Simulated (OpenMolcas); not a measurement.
# Multiconfigurational calculation, with input and output: V³⁺

V³⁺, among 3 point charges of −1.2 e at 1.83 Å, trigonal planar (D3h), whose field is part of the energies. Computed at this level: state-averaged CASSCF, active space 2 electrons in the shell 3d, basis ANO-RCC-VDZP, DKH2 scalar Hamiltonian, spin-orbit coupling by RASSI with atomic mean-field integrals (OpenMolcas).

Input:
```
&GATEWAY
Coord
1

V 0.0 0.0 0.0
Basis=ANO-RCC-VDZP
Group=NoSym
NoMove
AngMom=0.0 0.0 0.0
AMFI
XField
3 Angstrom 0
1.830000 0.000000 0.000000 -1.200000
-0.915000 1.584826 0.000000 -1.200000
-0.915000 -1.584826 0.000000 -1.200000
&SEWARD
&RASSCF
FileOrb=start.orb
Symmetry=1
Spin=3
nActEl=2 0 0
Inactive=9
Ras2=5
CIRoot=10 10 1
SDav=10
CIMx=300
Iter=120 100
PrWF=0.3
OrbListing=Nothing
MaxOrb=0
>>> COPY $Project.JobIph JOB001
&RASSCF
FileOrb=start.orb
Symmetry=1
Spin=1
nActEl=2 0 0
Inactive=9
Ras2=5
CIRoot=15 15 1
SDav=15
CIMx=300
Iter=120 100
PrWF=0.3
OrbListing=Nothing
MaxOrb=0
>>> COPY $Project.JobIph JOB002
&RASSI
NrOfJobIphs=2 10 15
1 2 3 4 5 6 7 8 9 10
1 2 3 4 5 6 7 8 9 10 11 12 13 14 15
IphNames
JOB001
JOB002
EJob
SpinOrbit
DIPRint=1.0
SOCoupling=1000.0
Subsets=2
Property=9
'ANGMOM' 1 'ANGMOM' 2 'ANGMOM' 3 'MLTPL  1' 1 'MLTPL  1' 2 'MLTPL  1' 3
'AMFI' 1 'AMFI' 2 'AMFI' 3
SOProperty=3
'ANGMOM' 1 'ANGMOM' 2 'ANGMOM' 3
```

The file start.orb holds starting orbitals from an earlier step. A driver script formed the levels outside the program, from RASSI's spin-orbit matrix and the active-space energies, averaged over the components of each term or state.

Run as:
```bash
OMP_NUM_THREADS=1 MOLCAS_MEM=1689 MOLCAS_PROJECT=a pymolcas a.inp > a.log  # once for each step of the input, in one work folder
```

Log (extracts):
```
--- SEWARD ---
Basis set label: V.ANO-RCC...5S4P2D1F.

      Electronic valence basis set:
      ------------------
      Associated Effective Charge  23.000000 au
      Associated Actual Charge     23.000000 au
      Nuclear Model: Point charge

      Shell  nPrim  nBasis  Cartesian Spherical Contaminant
         s      21       5        X
         p      15       4        X
         d      10       2                 X
         f       6       1                 X
                  Relativistic Douglas-Kroll-Hess integrals:
                    - DKH order of Hamiltonian: 2
                    - DKH order of Properties : 0
                  Atomic mean-field integrals
--- RASSCF ---
Wave function specifications:
      -----------------------------

      Number of closed shell electrons          18
      Number of electrons in active shells       2
      Max number of holes in RAS1 space          0
      Max nr of electrons in RAS3 space          0
      Number of inactive orbitals                9
      Number of active orbitals                  5
      Number of secondary orbitals              20
      Spin quantum number                      1.0
      State symmetry                             1
Orbital specifications:
      -----------------------

      Symmetry species                           1
                                                 a
      Frozen orbitals                            0
      Inactive orbitals                          9
      Active orbitals                            5
      RAS1 orbitals                              0
      RAS2 orbitals                              5
      RAS3 orbitals                              0
      Secondary orbitals                        20
      Deleted orbitals                           0
      Number of basis functions                 34
      Number of CSFs                            10
      Number of root(s) required                10
      Iter CI   SX   CI       RASSCF       Energy    max ROT     max BLB   max BLB  Level Ln srch  Step   QN
          iter iter root      energy       change     param      element    value   shift minimum  type update
 Nr of preliminary CI iterations:   1
        1   1    7    0  -949.31396582    0.00E+00  -2.37E-01*   8  21 1 -3.39E-01*  0.18   0.00    SX    NO
        2   1    6    0  -949.47912971   -1.65E-01* -2.71E-02    9  22 1  1.20E-01*  0.36   0.00    SX    NO
        3   1    6    0  -949.48462317   -5.49E-03* -9.72E-03    5  22 1  8.86E-03*  0.32   0.00    SX    NO
        4   1    5    0  -949.48482515   -2.02E-04* -1.08E-03    9  22 1  5.09E-03*  0.33   0.00    SX    NO
        5   1    5    0  -949.48483425   -9.10E-06* -3.56E-04    8  21 1 -4.00E-04*  0.33   0.91    QN   YES
        6   1    5    0  -949.48483474   -4.95E-07* -5.91E-05    8  10 1 -1.61E-04*  0.33   1.19    QN   YES
        7   1    4    0  -949.48483477   -2.68E-08*  1.31E-05    8  10 1 -3.70E-05   0.33   1.11    QN   YES
        8   1    4    0  -949.48483477   -1.41E-09   5.39E-06    9  22 1 -6.58E-06   0.33   1.19    QN   YES
      Convergence after  8 iterations
        9   1    4    0  -949.48483477   -9.75E-11   5.39E-06    9  19 1  1.18E-06   0.33   1.19    QN   YES
      Natural orbitals and occupation numbers for root  1
      sym 1:   0.061561   0.938439   0.000000   0.938439   0.061561
      Natural orbitals and occupation numbers for root  2
      sym 1:   0.176236   0.823764   0.823764   0.000000   0.176236
      Natural orbitals and occupation numbers for root  3
      sym 1:   0.176236   0.176236   0.823764  -0.000000   0.823764
::    RASSCF root number  1 Total energy:   -949.52311884
::    RASSCF root number  2 Total energy:   -949.51793906
::    RASSCF root number  3 Total energy:   -949.51793906
::    RASSCF root number  4 Total energy:   -949.50372853
::    RASSCF root number  5 Total energy:   -949.50372853
::    RASSCF root number  6 Total energy:   -949.49881490
::    RASSCF root number  7 Total energy:   -949.49880733
::    RASSCF root number  8 Total energy:   -949.44245865
::    RASSCF root number  9 Total energy:   -949.44245865
::    RASSCF root number 10 Total energy:   -949.39935414
--- RASSCF ---
Wave function specifications:
      -----------------------------

      Number of closed shell electrons          18
      Number of electrons in active shells       2
      Max number of holes in RAS1 space          0
      Max nr of electrons in RAS3 space          0
      Number of inactive orbitals                9
      Number of active orbitals                  5
      Number of secondary orbitals              20
      Spin quantum number                      0.0
      State symmetry                             1
Orbital specifications:
      -----------------------

      Symmetry species                           1
                                                 a
      Frozen orbitals                            0
      Inactive orbitals                          9
      Active orbitals                            5
      RAS1 orbitals                              0
      RAS2 orbitals                              5
      RAS3 orbitals                              0
      Secondary orbitals                        20
      Deleted orbitals                           0
      Number of basis functions                 34
      Number of CSFs                            15
      Number of root(s) required                15
      Iter CI   SX   CI       RASSCF       Energy    max ROT     max BLB   max BLB  Level Ln srch  Step   QN
          iter iter root      energy       change     param      element    value   shift minimum  type update
 Nr of preliminary CI iterations:   1
        1   1    6    0  -949.41284944    0.00E+00   1.76E-02   10  23 1 -7.28E-03*  0.33   0.00    SX    NO
        2   1    6    0  -949.41349507   -6.46E-04*  1.33E-03    9  21 1 -7.72E-03*  0.31   0.00    SX    NO
        3   1    5    0  -949.41352451   -2.94E-05*  8.22E-04    5  21 1 -5.77E-04*  0.32   0.00    SX    NO
        4   1    5    0  -949.41352598   -1.47E-06*  1.06E-04    8  20 1 -3.53E-04*  0.31   0.00    SX    NO
        5   1    4    0  -949.41352606   -7.67E-08* -5.32E-05    3  22 1 -2.69E-05   0.31   1.09    QN   YES
        6   1    3    0  -949.41352607   -4.47E-09   1.36E-06    9  10 1  4.76E-06   0.31   1.01    QN   YES
      Convergence after  6 iterations
        7   1    3    0  -949.41352607   -2.15E-11   1.36E-06    9  10 1  1.77E-06   0.31   1.01    QN   YES
      Natural orbitals and occupation numbers for root  1
      sym 1:   0.000000   0.791185   0.209126   0.791185   0.208505
      Natural orbitals and occupation numbers for root  2
      sym 1:   0.208815   0.791185   0.000000   0.791185   0.208815
      Natural orbitals and occupation numbers for root  3
      sym 1:   1.714017   0.004910   0.138082   0.004910   0.138082
::    RASSCF root number  1 Total energy:   -949.45829410
::    RASSCF root number  2 Total energy:   -949.45829410
::    RASSCF root number  3 Total energy:   -949.45379614
::    RASSCF root number  4 Total energy:   -949.45353825
::    RASSCF root number  5 Total energy:   -949.45353825
::    RASSCF root number  6 Total energy:   -949.42915413
::    RASSCF root number  7 Total energy:   -949.42485288
::    RASSCF root number  8 Total energy:   -949.42485288
::    RASSCF root number  9 Total energy:   -949.41836747
::    RASSCF root number 10 Total energy:   -949.41836746
::    RASSCF root number 11 Total energy:   -949.40287436
::    RASSCF root number 12 Total energy:   -949.40276446
::    RASSCF root number 13 Total energy:   -949.36975549
::    RASSCF root number 14 Total energy:   -949.36975549
::    RASSCF root number 15 Total energy:   -949.26468551
--- RASSI ---
SPIN-FREE ENERGIES:
  (Shifted by EMIN (a.u.) =       -949.5231188409)

 SF State       Relative EMIN(au)   Rel lowest level(eV)    D:o, cm**(-1)      L_eff

     1             0.0000000000        0.0000000000              0.0000         2.9
     2             0.0051797807        0.1409490128           1136.8305         2.9
     3             0.0051797828        0.1409490697           1136.8309         2.9
     4             0.0193903062        0.5276371114           4255.6803         3.0
     5             0.0193903148        0.5276373448           4255.6822         3.0
     6             0.0243039408        0.6613439203           5334.0984         3.0
     7             0.0243115125        0.6615499579           5335.7603         3.0
    11             0.0648247363        1.7639709386          14227.3851         2.4
    12             0.0648247381        1.7639709874          14227.3855         2.4
    13             0.0693227030        1.8863668480          15214.5747         3.0
    14             0.0695805876        1.8933842449          15271.1738         2.9
    15             0.0695805891        1.8933842846          15271.1741         2.9
     8             0.0806601892        2.1948755618          17702.8653         1.2
     9             0.0806601929        2.1948756637          17702.8661         1.2
    16             0.0939647077        2.5569099545          20622.8696         3.3
    17             0.0982659597        2.6739529855          21566.8853         3.4
    18             0.0982659633        2.6739530820          21566.8861         3.4
    19             0.1047513707        2.8504300091          22990.2685         3.8
    20             0.1047513777        2.8504301980          22990.2700         3.8
    21             0.1202444838        3.2720190923          26390.6138         4.0
    22             0.1203543795        3.2750095077          26414.7331         4.0
    10             0.1237647025        3.3678091247          27163.2125         1.1
    23             0.1533633519        4.1732294035          33659.3651         4.0
    24             0.1533633519        4.1732294035          33659.3651         4.0
    25             0.2584333313        7.0323291958          56719.5601         0.2
     Dipole printing threshold changed to   1.00000000E+00

++ Dipole transition strengths (spin-free states):
   -----------------------------------------------
     for osc. strength at least  1.00000000E+00

  ( Max oscillator strength is only    3.5456519569751136E-006 )
--
Eigenvalues of complex Hamiltonian:
   -----------------------------------
  (Shifted by EMIN (a.u.) =       -949.5231188409)

 SO State       Relative EMIN(au)   Rel lowest level(eV)    D:o, cm**(-1)     J-value

     1            -0.0005273273        0.0000000000              0.0000         2.6
     2            -0.0002604719        0.0072615056             58.5680         2.8
     3            -0.0002604718        0.0072615086             58.5680         2.8
     4             0.0046861286        0.1418653643           1144.2213         2.9
     5             0.0051679298        0.1549758427           1249.9645         3.5
     6             0.0053327258        0.1594601708           1286.1330         3.2
     7             0.0053327278        0.1594602241           1286.1334         3.2
     8             0.0055783148        0.1661429869           1340.0336         2.8
     9             0.0055783147        0.1661429843           1340.0335         2.8
    10             0.0184558112        0.5165575165           4166.3173         2.6
    11             0.0184558112        0.5165575160           4166.3173         2.6
    12             0.0192568674        0.5383553637           4342.1288         2.5
    13             0.0192568753        0.5383555787           4342.1306         2.5
    14             0.0202130814        0.5643752733           4551.9936         2.3
    15             0.0202133835        0.5643834944           4552.0599         2.3
    16             0.0229920058        0.6399936583           5161.8970         2.0
    17             0.0229920064        0.6399936736           5161.8971         2.0
    18             0.0244681872        0.6801626002           5485.8813         2.1
    19             0.0244754673        0.6803607011           5487.4791         2.1
    20             0.0257794580        0.7158440960           5773.6720         1.6
    21             0.0257794580        0.7158440960           5773.6720         1.6
    22             0.0648031945        1.7777340647          14338.3922         1.5
    23             0.0648031963        1.7777341125          14338.3926         1.5
    24             0.0693210962        1.9006724327          15329.9570         2.9
    25             0.0695456855        1.9067838170          15379.2487         2.7
    26             0.0695456869        1.9067838573          15379.2490         2.7
    27             0.0801142201        2.1943682938          17698.7739         1.2
    28             0.0801573108        2.1955408518          17708.2312         1.2
    29             0.0806734162        2.2095847973          17821.5033         1.5
    30             0.0806734199        2.2095848979          17821.5041         1.5
    31             0.0812211009        2.2244880549          17941.7061         1.2
    32             0.0812211008        2.2244880544          17941.7061         1.2
    33             0.0939948802        2.5720802983          20745.2267         3.2
    34             0.0983040228        2.6893380417          21690.9741         3.2
    35             0.0983040263        2.6893381376          21690.9749         3.2
    36             0.1047800042        2.8655584720          23112.2878         3.3
    37             0.1047800111        2.8655586609          23112.2893         3.3
    38             0.1202539999        3.2866273458          26508.4373         2.8
    39             0.1203638851        3.2896174768          26532.5543         2.8
    40             0.1237889442        3.3828180826          27284.2679         1.7
    41             0.1237938073        3.3829504127          27285.3352         1.4
Weights of the five most important spin-orbit-free states for each spin-orbit state.

 SO State  Total energy (au)           Spin-free states, spin, and weights
 -------------------------------------------------------------------------------------------------------
    1        -0.000527       1 1.0  0.9095    2 1.0  0.0452    3 1.0  0.0452   16 0.0  0.0001   13 0.0  0.0001
    2        -0.000260       1 1.0  0.9556    2 1.0  0.0440   15 0.0  0.0002    4 1.0  0.0001    5 1.0  0.0001
    3        -0.000260       1 1.0  0.9556    3 1.0  0.0440   14 0.0  0.0002    4 1.0  0.0001    5 1.0  0.0001
    4         0.004686       2 1.0  0.5000    3 1.0  0.5000    8 1.0  0.0000    9 1.0  0.0000    4 1.0  0.0000
    5         0.005168       2 1.0  0.4546    3 1.0  0.4546    1 1.0  0.0904   13 0.0  0.0004   10 1.0  0.0000
    6         0.005333       2 1.0  0.9495    1 1.0  0.0442    4 1.0  0.0031    5 1.0  0.0031   17 0.0  0.0001
    7         0.005333       3 1.0  0.9495    1 1.0  0.0442    4 1.0  0.0031    5 1.0  0.0031   18 0.0  0.0001
    8         0.005578       3 1.0  0.4969    2 1.0  0.4969    5 1.0  0.0059   11 0.0  0.0002    6 1.0  0.0000
    9         0.005578       3 1.0  0.4969    2 1.0  0.4969    4 1.0  0.0059   12 0.0  0.0002    6 1.0  0.0000
   10         0.018456       4 1.0  0.4966    5 1.0  0.4966    3 1.0  0.0064   14 0.0  0.0004    8 1.0  0.0000
   11         0.018456       4 1.0  0.4966    5 1.0  0.4966    2 1.0  0.0064   15 0.0  0.0004    9 1.0  0.0000
   12         0.019257       4 1.0  0.9404    6 1.0  0.0268    7 1.0  0.0267    3 1.0  0.0029    2 1.0  0.0029
```

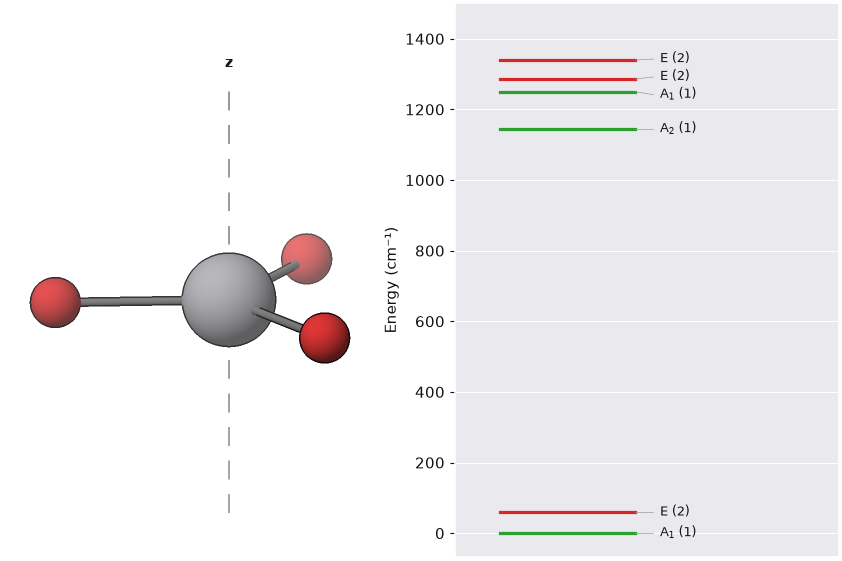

**Figure 1.** V³⁺ (3d²) among 3 point charges of −1.2 e at 1.83 Å, arranged as: trigonal planar (D3h), with its levels. Labels give the representation in O, Td, D4 or D3 as the site allows (double group for half-integer spin) where it could be assigned and, in brackets, the degeneracy; spin-free states, where drawn, share the zero of the spin-orbit levels. The ground level is A₁, non-degenerate, 100 % from states of spin multiplicity 3. The next level lies at 59 cm⁻¹ (E).

Summary:

| quantity | value |
| --- | --- |
| outcome | converged |
| energy of the lowest spin-free term | −949.52312 hartree |
| energy of the lowest spin-orbit level | −949.52365 hartree |
| largest spread among components of a term | 0.0 cm⁻¹ |
| hardware | 1 thread of Arm Neoverse V2, 128 GiB of memory available, shared host |
| wall time | 4.4 s |

Remarks:

Without dynamic correlation the splittings between terms come out too large, often by 20 to 50 %. Limits: point charges lack covalency, field too small at true ligand charges.
